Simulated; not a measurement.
# AsH₂+ (singlet): one geometry, many settings at scale of all distances = 1.999

Aim: run AsH₂+ (singlet) at one geometry under a spread of methods and options, and see what each costs and gives.

The runs use an electronic-structure code, Gaussian basis; the settings change from run to run.

15 further runs of the same task are left out: 8 that didn't finish, 7 set aside as unsound or not needed.

## Step 1: The geometry

The geometry derives from a PBE0/def2-TZVP stationary point (not a proven minimum). All distances are scaled together. No spin-orbit coupling is included. The filled d shell of As may be among the frozen orbitals whatever the setting's name suggests; the logs give the count.

3 atoms, charge 1, spin multiplicity 1.

Atoms are counted from 1 here; the program's logs count them from 0.

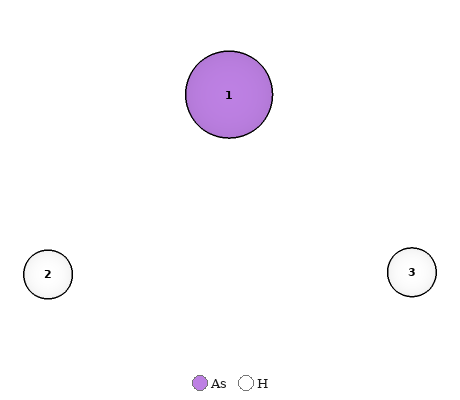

The structure; arsenic purple, hydrogen white; atoms are numbered from 1 in the order of the file.

## Step 2: CISD/def2-SVPD

File in.yaml:

```yaml
crystal:
  periodic: [false, false, false]
  atoms:
    - {symbol: As, position_ang: [0.000000, -0.056185, 0.000000]}
    - {symbol: H, position_ang: [0.000000, 2.088140, -2.180708]}
    - {symbol: H, position_ang: [0.000000, 2.088136, 2.180712]}
basis:
  gaussian: {orbitals: def2-SVPD}
total_charge: 1
correlation: {active_space: {ras: {orbitals: [3, 0, 37], electrons: 6, max_holes: 2, max_particles: 2}, fixed_orbitals: true}}
output: {forces: true}
```

Command:

```sh
$ dft run in.yaml --threads 1 --pin off --events-out ev --progress --plain --max-ram 2393MiB
```

Log:

```text
Functional definition: HF
  name "HF"
  cite "Fock, Z. Phys. 61, 126 (1930) doi:10.1007/BF01340294"
  parent pbe
  exchange = exact_x
  correlation = 0
517 factors; integrals over basis functions are off by at most 5.0e-4 eV
mean field evaluation 1: about -60800.2733 eV, gradient 1.1e1 eV
mean field evaluation 2: about -60800.2746 eV, gradient 1.1e1 eV
mean field evaluation 4: about -60800.8396 eV, gradient 1.0e0 eV
mean field evaluation 8: about -60800.8494 eV, gradient 1.6e-1 eV
mean field evaluation 16: about -60790.8464 eV, gradient 1.5e1 eV
mean field evaluation 32: about -60798.8226 eV, gradient 1.6e-6 eV
mean field evaluation 64: about -60797.1234 eV, gradient 1.2e1 eV
mean field evaluation 96: about -60800.1618 eV, gradient 2.7e0 eV
mean field -60800.84972025 eV, -2234.3900149232 hartree, gradient 2.1e-6 eV, S^2 0.000000; 8 other end points of the search recorded, 0 dependent functions left out
reference -60800.84972025 eV, -2234.3900149232 hartree; 17, 17 occupied and 37, 37 virtual orbitals, 517 factors
state -60806.16318076 eV, -2234.5852809951 hartree
the calculation of the forces begins
Total energy: -60806.16318076 eV, -2234.5852809951 hartree
Atom 0 at     0.000000    -0.056185     0.000000 Å, force    -0.000000     1.990173     0.000002 eV/Å
Atom 1 at     0.000000     2.088140    -2.180708 Å, force     0.000000    -0.995088     1.021799 eV/Å
Atom 2 at     0.000000     2.088136     2.180712 Å, force    -0.000000    -0.995086    -1.021800 eV/Å
Dipole moment:    -0.000000     0.262798     0.000000 e Å
```

It took 2.2 s on 1 thread of Arm Neoverse V2, shared host.

From the report: 4,658 determinants.

## Step 3: MP2 on RHF/cc-pVDZ

File in.yaml:

```yaml
crystal:
  periodic: [false, false, false]
  atoms:
    - {symbol: As, position_ang: [0.000000, -0.056185, 0.000000]}
    - {symbol: H, position_ang: [0.000000, 2.088140, -2.180708]}
    - {symbol: H, position_ang: [0.000000, 2.088136, 2.180712]}
basis:
  gaussian: {orbitals: cc-pVDZ}
total_charge: 1
magnetization: {spin_polarized: false}
hamiltonian: {pseudopotentials: {relativity: none}}
correlation: {method: mp2, electrons: outside_noble_gas}
scf: {lower_state_search: light}
```

Launched as before.

Log (excerpt; [...] marks lines left out):

```text
Functional definition: HF
  name "HF"
  cite "Fock, Z. Phys. 61, 126 (1930) doi:10.1007/BF01340294"
  parent pbe
[...]
417 factors; integrals over basis functions are off by at most 2.2e-4 eV
[...]
mean field -60807.48869443 eV, -2234.6339927240 hartree, gradient 6.8e-6 eV, S^2 0.000000; 9 other end points of the search recorded, 0 dependent functions left out; unrestricted orbitals would lower it
[...]
unrestricted determinant -60812.60185178 eV, -2234.8218977910 hartree, S^2 1.9626
14 core orbitals not correlated: weight in the atoms' cores, before any rotation towards them, 1.000 or more for the frozen orbitals, at most 0.000 for the correlated occupied ones
reference -60807.48869443 eV, -2234.6339927240 hartree; 3, 3 occupied and 20, 20 virtual orbitals, 417 factors
second order -4.26383087 eV of doubles, -0.00000000 eV of singles
WARN: the method's energy lies above the unrestricted determinant's, so it is not that of the lowest state
Total energy: -60811.75252529 eV, -2234.7906856183 hartree
```

Wall time 1.1 s (1 thread of Arm Neoverse V2, shared host).

The report marks this result as in doubt.

## Step 4: CCSDT(Q)/B on RHF/cc-pVDZ

in.yaml, as its differences from that of step 3:

```diff
@@ -10,4 +10,3 @@
 magnetization: {spin_polarized: false}
-hamiltonian: {pseudopotentials: {relativity: none}}
-correlation: {method: mp2, electrons: outside_noble_gas}
-scf: {lower_state_search: light}
+correlation: {method: ccsdt_q_b, electrons: outside_noble_gas}
+accuracy: high
```

Launched as before.

Log (excerpt; [...] marks lines left out):

```text
Functional definition: HF
  name "HF"
  cite "Fock, Z. Phys. 61, 126 (1930) doi:10.1007/BF01340294"
  parent pbe
[...]
648 factors; integrals over basis functions are off by at most 4.5e-9 eV
[...]
mean field -60807.48862558 eV, -2234.6339901938 hartree, gradient 2.0e-8 eV, S^2 0.000000; 9 other end points of the search recorded, 0 dependent functions left out; unrestricted orbitals would lower it
[...]
determinant -60807.48862558 eV, -2234.6339901938 hartree, with singles and doubles -60814.03180137 eV, -2234.8744474691 hartree
determinant -60805.54281990 eV, -2234.5624831541 hartree, with singles and doubles -60811.24482501 eV, -2234.7720279769 hartree
determinant -60805.50469306 eV, -2234.5610820187 hartree, with singles and doubles -60811.25915477 eV, -2234.7725545859 hartree
unrestricted determinant -60812.60186411 eV, -2234.8218982439 hartree, S^2 1.9626
14 core orbitals not correlated: weight in the atoms' cores, before any rotation towards them, 1.000 or more for the frozen orbitals, at most 0.000 for the correlated occupied ones
reference -60807.48862558 eV, -2234.6339901938 hartree; 3, 3 occupied and 20, 20 virtual orbitals, 648 factors
second order -4.26392886 eV of doubles, -0.00000000 eV of singles
cycle   1  -4.89163424 eV  change   -8.6e-1 eV  update   2.2e-1
[...]
cycle  37  -7.26526250 eV  change  -1.5e-10 eV  update  7.7e-11
perturbative correction 0.33998658 eV, 0.0124942763 hartree
WARN: the results are in doubt because among natural orbitals full CI differs from the method by -0.089 eV
Total energy: -60814.41390149 eV, -2234.8884893897 hartree
In doubt: among natural orbitals full CI differs from the method by -0.089 eV
```

Run time: 7.5 s. Hardware: 1 thread of Arm Neoverse V2, shared host.

From the report: correlation -6.9253 eV; T1 0.086; largest double amplitude 0.53. Mind the lines of doubt at the end of the log.

## Step 5: CASCI(4,3)/6-31G

File in.yaml:

```yaml
crystal:
  periodic: [false, false, false]
  atoms:
    - {symbol: As, position_ang: [0.000000, -0.056185, 0.000000]}
    - {symbol: H, position_ang: [0.000000, 2.088140, -2.180708]}
    - {symbol: H, position_ang: [0.000000, 2.088136, 2.180712]}
basis:
  gaussian: {orbitals: 6-31G}
total_charge: 1
correlation: {active_space: {window: {electrons: 4, orbitals: 3}, fixed_orbitals: true}}
output: {forces: true}
```

Launched as before.

Log (excerpt; [...] marks lines left out):

```text
Functional definition: HF
  name "HF"
  cite "Fock, Z. Phys. 61, 126 (1930) doi:10.1007/BF01340294"
  parent pbe
[...]
322 factors; integrals over basis functions are off by at most 6.0e-4 eV
[...]
mean field -60799.07272132 eV, -2234.3247114167 hartree, gradient 5.6e-6 eV, S^2 0.000000; 9 other end points of the search recorded, 0 dependent functions left out
reference -60799.07272132 eV, -2234.3247114167 hartree; 17, 17 occupied and 16, 16 virtual orbitals, 322 factors
state -60800.34052564 eV, -2234.3713023661 hartree
[...]
Total energy: -60800.34052564 eV, -2234.3713023661 hartree
Atom 0 at     0.000000    -0.056185     0.000000 Å, force    -0.000000     2.316686     0.000002 eV/Å
Atom 1 at     0.000000     2.088140    -2.180708 Å, force    -0.000000    -1.158344     1.353690 eV/Å
Atom 2 at     0.000000     2.088136     2.180712 Å, force     0.000000    -1.158342    -1.353692 eV/Å
Dipole moment:     0.000000     0.519594     0.000000 e Å
```

It took 0.6 s on 1 thread of Arm Neoverse V2, shared host.

From the report: 5 determinants; active occupations 1.95, 1.74, 0.31.

## Step 6: NEVPT4(SD)(2,6)/cc-pVDZ

File in.yaml:

```yaml
crystal:
  periodic: [false, false, false]
  atoms:
    - {symbol: As, position_ang: [0.000000, -0.056185, 0.000000]}
    - {symbol: H, position_ang: [0.000000, 2.088140, -2.180708]}
    - {symbol: H, position_ang: [0.000000, 2.088136, 2.180712]}
basis:
  gaussian: {orbitals: cc-pVDZ}
total_charge: 1
correlation: {method: fic_nevpt4_sd, electrons: outside_noble_gas, active_space: {window: {electrons: 2, orbitals: 6}, states: [{multiplicity: 1, weights: [0.5, 0.5, 1, 1]}, {multiplicity: 3, weights: [1]}], root: 1}}
```

Launched as before.

Log (excerpt; [...] marks lines left out):

```text
Functional definition: HF
  name "HF"
  cite "Fock, Z. Phys. 61, 126 (1930) doi:10.1007/BF01340294"
  parent pbe
[...]
660 factors; integrals over basis functions are off by at most 1.1e-7 eV
[...]
mean field -60807.48862544 eV, -2234.6339901889 hartree, gradient 6.2e-6 eV, S^2 0.000000; 9 other end points of the search recorded, 0 dependent functions left out; unrestricted orbitals would lower it
reference -60807.48862544 eV, -2234.6339901889 hartree; 17, 17 occupied and 20, 20 virtual orbitals, 660 factors
state -60809.59137731 eV, -2234.7112648947 hartree
state -60808.51732825 eV, -2234.6717943196 hartree
state -60808.35562075 eV, -2234.6658516788 hartree
state -60805.11184061 eV, -2234.5466449575 hartree
state -60809.59137731 eV, -2234.7112648947 hartree; corrected -60812.64979681 eV, -2234.8236597383 hartree
state -60808.51732825 eV, -2234.6717943196 hartree; corrected -60817.19287535 eV, -2234.9906147951 hartree
state -60808.35562075 eV, -2234.6658516788 hartree; corrected -60818.11538043 eV, -2235.0245162317 hartree
state -60805.11184061 eV, -2234.5466449575 hartree; corrected -60774.98070287 eV, -2233.4393460689 hartree
state -60809.56152061 eV, -2234.7101676810 hartree
state -60809.56152061 eV, -2234.7101676810 hartree; corrected -60812.46443684 eV, -2234.8168478851 hartree
WARN: the results are in doubt because a perturber of the state at -60808.51732825 eV, -2234.6717943196 hartree has the amplitude 0.67; its orbitals belong in the active space
[...]
Total energy: -60817.19287535 eV, -2234.9906147951 hartree
In doubt: a perturber of the state at -60808.51732825 eV, -2234.6717943196 hartree has the amplitude 0.67; its orbitals belong in the active space
In doubt: a perturber of the state at -60808.35562075 eV, -2234.6658516788 hartree has the amplitude 0.59; its orbitals belong in the active space
In doubt: a perturber of the state at -60805.11184061 eV, -2234.5466449575 hartree has the amplitude 7.52; its orbitals belong in the active space
```

Run time: 5.5 s. Hardware: 1 thread of Arm Neoverse V2, shared host.

From the report: 26 determinants; active occupations (of the averaged states) 0.77, 0.64, 0.34, 0.25, 0.00, 0.00. Mind the lines of doubt at the end of the log.

## Step 7: CASSCF(4,4)/6-31G

File in.yaml:

```yaml
crystal:
  periodic: [false, false, false]
  atoms:
    - {symbol: As, position_ang: [0.000000, -0.056185, 0.000000]}
    - {symbol: H, position_ang: [0.000000, 2.088140, -2.180708]}
    - {symbol: H, position_ang: [0.000000, 2.088136, 2.180712]}
basis:
  gaussian: {orbitals: 6-31G}
total_charge: 1
correlation: {active_space: {window: {electrons: 4, orbitals: 4}, states: [{multiplicity: 1, weights: [0.5, 1]}], root: 1}}
accuracy: high
output: {forces: true}
```

The command is unchanged.

Log (excerpt; [...] marks lines left out):

```text
Functional definition: HF
  name "HF"
  cite "Fock, Z. Phys. 61, 126 (1930) doi:10.1007/BF01340294"
  parent pbe
[...]
483 factors; integrals over basis functions are off by at most 3.9e-9 eV
[...]
mean field -60799.07272131 eV, -2234.3247114165 hartree, gradient 7.9e-9 eV, S^2 0.000000; 9 other end points of the search recorded, 0 dependent functions left out
reference -60799.07272131 eV, -2234.3247114165 hartree; 17, 17 occupied and 16, 16 virtual orbitals, 483 factors
state -60804.24907499 eV, -2234.5149389055 hartree
state -60802.80755652 eV, -2234.4619640788 hartree
[...]
WARN: the results are in doubt because the forces break the atoms' symmetry
Total energy: -60802.80755652 eV, -2234.4619640788 hartree
Atom 0 at     0.000000    -0.056185     0.000000 Å, force     0.000000     0.028113    -0.130187 eV/Å
Atom 1 at     0.000000     2.088140    -2.180708 Å, force    -0.000000    -0.078064     0.073003 eV/Å
Atom 2 at     0.000000     2.088136     2.180712 Å, force    -0.000000     0.049951     0.057184 eV/Å
Dipole moment:     0.000000    -0.016809    -0.030106 e Å
In doubt: the forces break the atoms' symmetry
```

It took 2.4 s on 1 thread of Arm Neoverse V2, shared host.

From the report: 36 determinants; active occupations (of the averaged states) 1.15, 1.09, 1.00, 0.76. Mind the lines of doubt at the end of the log.

## Step 8: BCCD on RHF/cc-pVDZ

File in.yaml:

```yaml
crystal:
  periodic: [false, false, false]
  atoms:
    - {symbol: As, position_ang: [0.000000, -0.056185, 0.000000]}
    - {symbol: H, position_ang: [0.000000, 2.088140, -2.180708]}
    - {symbol: H, position_ang: [0.000000, 2.088136, 2.180712]}
basis:
  gaussian: {orbitals: cc-pVDZ}
total_charge: 1
magnetization: {spin_polarized: false}
hamiltonian: {pseudopotentials: {relativity: scalar}}
correlation: {method: bccd, electrons: outside_noble_gas}
output: {forces: true}
```

Same command.

Log (excerpt; [...] marks lines left out):

```text
Functional definition: HF
  name "HF"
  cite "Fock, Z. Phys. 61, 126 (1930) doi:10.1007/BF01340294"
  parent pbe
[...]
417 factors; integrals over basis functions are off by at most 2.2e-4 eV
[...]
mean field -61335.45464225 eV, -2254.0363834382 hartree, gradient 2.7e-6 eV, S^2 0.000000; 9 other end points of the search recorded, 0 dependent functions left out; unrestricted orbitals would lower it
[...]
determinant -61335.45464225 eV, -2254.0363834382 hartree, with singles and doubles -61342.02861046 eV, -2254.2779723140 hartree
determinant -61333.53232225 eV, -2253.9657394814 hartree, with singles and doubles -61339.23113195 eV, -2254.1751668751 hartree
determinant -61333.50848491 eV, -2253.9648634754 hartree, with singles and doubles -61339.25114072 eV, -2254.1759021837 hartree
unrestricted determinant -61340.61936251 eV, -2254.2261834072 hartree, S^2 1.9633
14 core orbitals not correlated: weight in the atoms' cores, before any rotation towards them, 1.000 or more for the frozen orbitals, at most 0.000 for the correlated occupied ones
reference -61335.45464225 eV, -2254.0363834382 hartree; 3, 3 occupied and 20, 20 virtual orbitals, 417 factors
second order -4.28874485 eV of doubles, -0.00000000 eV of singles
cycle   1  -4.95020784 eV  change   -9.2e-1 eV  update   2.1e-1
[...]
cycle  17  -6.74200505 eV  change   -2.4e-6 eV  update   5.4e-7
WARN: the results are in doubt because among natural orbitals full CI differs from the method by +0.163 eV
[...]
Total energy: -61342.19664730 eV, -2254.2841475539 hartree
Relativity: scalar
Atom 0 at     0.000000    -0.056185     0.000000 Å, force     0.000000     0.567398     0.000001 eV/Å
Atom 1 at     0.000000     2.088140    -2.180708 Å, force     0.000000    -0.283699     0.284131 eV/Å
Atom 2 at     0.000000     2.088136     2.180712 Å, force    -0.000000    -0.283699    -0.284132 eV/Å
Dipole moment:    -0.000000     0.018791     0.000000 e Å
In doubt: among natural orbitals full CI differs from the method by +0.163 eV
```

It took 5.5 s on 1 thread of Arm Neoverse V2, shared host.

From the report: correlation -6.7420 eV; largest double amplitude 0.44. Mind the lines of doubt at the end of the log.

## Step 9: CCSDT on RHF/6-31G*

File in.yaml:

```yaml
crystal:
  periodic: [false, false, false]
  atoms:
    - {symbol: As, position_ang: [0.000000, -0.056185, 0.000000]}
    - {symbol: H, position_ang: [0.000000, 2.088140, -2.180708]}
    - {symbol: H, position_ang: [0.000000, 2.088136, 2.180712]}
basis:
  gaussian: {orbitals: "6-31G*"}
total_charge: 1
magnetization: {spin_polarized: false}
correlation: {method: ccsdt, electrons: outside_noble_gas}
output: {forces: true}
```

The command is unchanged.

Log (excerpt; [...] marks lines left out):

```text
Functional definition: HF
  name "HF"
  cite "Fock, Z. Phys. 61, 126 (1930) doi:10.1007/BF01340294"
  parent pbe
[...]
589 factors; integrals over basis functions are off by at most 7.9e-8 eV
[...]
mean field -60800.27536968 eV, -2234.3689079290 hartree, gradient 5.0e-6 eV, S^2 0.000000; 9 other end points of the search recorded, 0 dependent functions left out; unrestricted orbitals would lower it
[...]
determinant -60800.27536968 eV, -2234.3689079290 hartree, with singles and doubles -60806.85638730 eV, -2234.6107558658 hartree
determinant -60798.33019738 eV, -2234.2974241655 hartree, with singles and doubles -60804.03644584 eV, -2234.5071249285 hartree
determinant -60798.31683398 eV, -2234.2969330693 hartree, with singles and doubles -60804.05748533 eV, -2234.5078981153 hartree
unrestricted determinant -60805.43395611 eV, -2234.5584824835 hartree, S^2 1.9634
14 core orbitals not correlated: weight in the atoms' cores, before any rotation towards them, 1.000 or more for the frozen orbitals, at most 0.000 for the correlated occupied ones
reference -60800.27536968 eV, -2234.3689079290 hartree; 3, 3 occupied and 22, 22 virtual orbitals, 589 factors
second order -4.18115612 eV of doubles, -0.00000000 eV of singles
cycle   1  -4.89590304 eV  change   -9.8e-1 eV  update   2.2e-1
[...]
cycle  25  -7.31208355 eV  change   -8.3e-8 eV  update   1.1e-7
WARN: the results are in doubt because among natural orbitals full CI differs from the method by +0.259 eV
[...]
Total energy: -60807.58745323 eV, -2234.6376220431 hartree
Atom 0 at     0.000000    -0.056185     0.000000 Å, force    -0.000000     0.126717     0.000000 eV/Å
Atom 1 at     0.000000     2.088140    -2.180708 Å, force     0.000000    -0.063358     0.060245 eV/Å
Atom 2 at     0.000000     2.088136     2.180712 Å, force    -0.000000    -0.063359    -0.060245 eV/Å
Dipole moment:     0.000000    -0.060267    -0.000000 e Å
In doubt: among natural orbitals full CI differs from the method by +0.259 eV
```

It took 7 s on 1 thread of Arm Neoverse V2, shared host.

From the report: correlation -7.3121 eV; T1 0.088; largest double amplitude 0.53. The program marks this result as in doubt; its last lines say why.

## Step 10: BCCD on RHF/STO-3G

in.yaml, as its differences from that of step 9:

```diff
@@ -7,6 +7,7 @@
 basis:
-  gaussian: {orbitals: "6-31G*"}
+  gaussian: {orbitals: STO-3G}
 total_charge: 1
 magnetization: {spin_polarized: false}
-correlation: {method: ccsdt, electrons: outside_noble_gas}
+correlation: {method: bccd, electrons: outside_noble_gas}
+accuracy: high
 output: {forces: true}
```

Launched as before.

Log (excerpt; [...] marks lines left out):

```text
Functional definition: HF
  name "HF"
  cite "Fock, Z. Phys. 61, 126 (1930) doi:10.1007/BF01340294"
  parent pbe
[...]
220 factors; integrals over basis functions are off by at most 4.2e-9 eV
[...]
mean field -60127.26381942 eV, -2209.6361896405 hartree, gradient 4.5e-9 eV, S^2 0.000000; 16 other end points of the search recorded, 0 dependent functions left out; unrestricted orbitals would lower it
[...]
determinant -60127.26381942 eV, -2209.6361896405 hartree, with singles and doubles -60135.40080918 eV, -2209.9352184986 hartree
determinant -60125.95877272 eV, -2209.5882300589 hartree, with singles and doubles -60131.95240770 eV, -2209.8084920818 hartree
determinant -60125.76539647 eV, -2209.5811236127 hartree, with singles and doubles -60131.92293327 eV, -2209.8074089163 hartree
determinant -60124.18546797 eV, -2209.5230623112 hartree, with singles and doubles -60132.87947810 eV, -2209.8425612907 hartree
[...]
14 core orbitals not correlated: weight in the atoms' cores, before any rotation towards them, 1.000 or more for the frozen orbitals, at most 0.000 for the correlated occupied ones
reference -60127.26381942 eV, -2209.6361896405 hartree; 3, 3 occupied and 3, 3 virtual orbitals, 220 factors
second order -5.28784881 eV of doubles, -0.00000000 eV of singles
cycle   1  -5.11628146 eV  change    -1.9e0 eV  update   2.7e-1
[...]
cycle  35  -9.46986019 eV  change   1.8e-10 eV  update  1.8e-10
WARN: the results are in doubt because among natural orbitals full CI differs from the method by +0.653 eV
[...]
Total energy: -60136.73367962 eV, -2209.9842005838 hartree
Atom 0 at     0.000000    -0.056185     0.000000 Å, force     0.000000    -0.199796    -0.000000 eV/Å
Atom 1 at     0.000000     2.088140    -2.180708 Å, force    -0.000000     0.099898    -0.108993 eV/Å
Atom 2 at     0.000000     2.088136     2.180712 Å, force    -0.000000     0.099898     0.108993 eV/Å
Dipole moment:    -0.000000    -0.123893    -0.000000 e Å
In doubt: among natural orbitals full CI differs from the method by +0.653 eV
```

Wall time 0.87 s (1 thread of Arm Neoverse V2, shared host).

From the report: correlation -9.4699 eV; largest double amplitude 0.64. Mind the lines of doubt at the end of the log.

## Step 11: The runs in one table

Where basis and cores are those of an earlier FCI/cc-pVDZ run (-60814.5019 eV), and the state is the same kind, the miss against it is given. † marks a result that the program doubts.

```tsv
level	correlated	functions	energy (eV)	from FCI (meV)	time
CISD/def2-SVPD	outside noble gas	54	-60806.1632		2.2 s
MP2 on RHF/cc-pVDZ †	outside noble gas	37	-60811.7525		1.1 s
CCSDT(Q)/B on RHF/cc-pVDZ †	outside noble gas	37	-60814.4139	88.0	7.5 s
CASCI(4,3)/6-31G		33	-60800.3405		0.6 s
NEVPT4(SD)(2,6)/cc-pVDZ (excited root 1 of an average) †	outside noble gas	37	-60817.1929		5.5 s
CASSCF(4,4)/6-31G (excited root 1 of an average) †		33	-60802.8076		2.4 s
BCCD on RHF/cc-pVDZ (relativity set) †	outside noble gas	37	-61342.1966		5.5 s
CCSDT on RHF/6-31G* †	outside noble gas	39	-60807.5875		7 s
BCCD on RHF/STO-3G †	outside noble gas	20	-60136.7337		0.87 s
```

## Step 12: Summary of results

| quantity | value |
| --- | --- |
| runs | 9 |
| quickest | CASCI(4,3)/6-31G, 0.6 s |
| slowest | CCSDT(Q)/B on RHF/cc-pVDZ †, 7.5 s |

**Reading.** Total energies in different bases, with other cores or another treatment of relativity can't be set against each other. CCSDT(Q)/B on RHF/cc-pVDZ † took 13 times as long as CASCI(4,3)/6-31G; the jobs differ in more than the method.
